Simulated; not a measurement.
# How λ of CaPd₂As₂ changes with the meshes

CaPd₂As₂ in the tetragonal space group I4/mmm; a = 4.277 Å and c = 10.128 Å. Computed with PBEsol. λ is the coupling constant of electrons and phonons, and the mesh of the coupling is the one on which the scattering of electrons was summed.

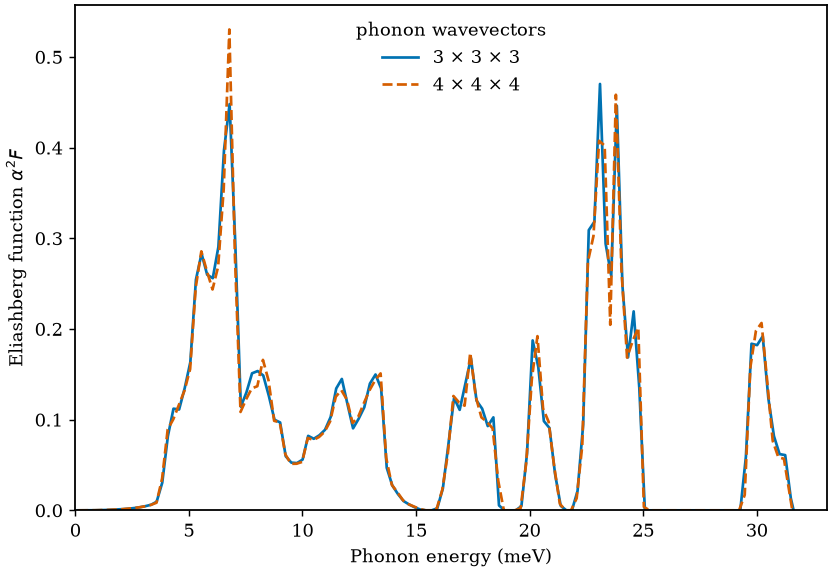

| phonon wavevectors | k-points | mesh of the coupling | λ | mean resistivity at 300 K (μΩ cm) |
| --- | --- | --- | --- | --- |
| 3 × 3 × 3 | 9 × 9 × 9 | 16 × 16 × 16 | 0.539 | 29.9 |
| 4 × 4 × 4 | 12 × 12 × 12 | 20 × 20 × 20 | 0.535 | 29.7 |

From the coarser to the finer set of meshes λ goes from 0.539 to 0.535, a change of 0.8 %. The meshes of electrons and phonons grow together, so the change belongs to both. Halving the mesh of the coupling within the last run changes λ by 4 %, so it is settled no better than that. How far the last value still is from that of endlessly fine meshes can't be read off these runs.

Wall times of the underlying runs (DFPT phonons and electron-phonon coupling, PBEsol, CaAs2Pd2, 5 atoms, cutoff 420 eV), all on 1 × NVIDIA GB200 with 16 threads of Arm Neoverse V2, shared host:

| k-mesh | q-mesh | dense mesh | wall time |
| --- | --- | --- | --- |
| 9×9×9 | 3×3×3 | 16×16×16 | 88 s |
| 12×12×12 | 4×4×4 | 20×20×20 | 4.4 min |
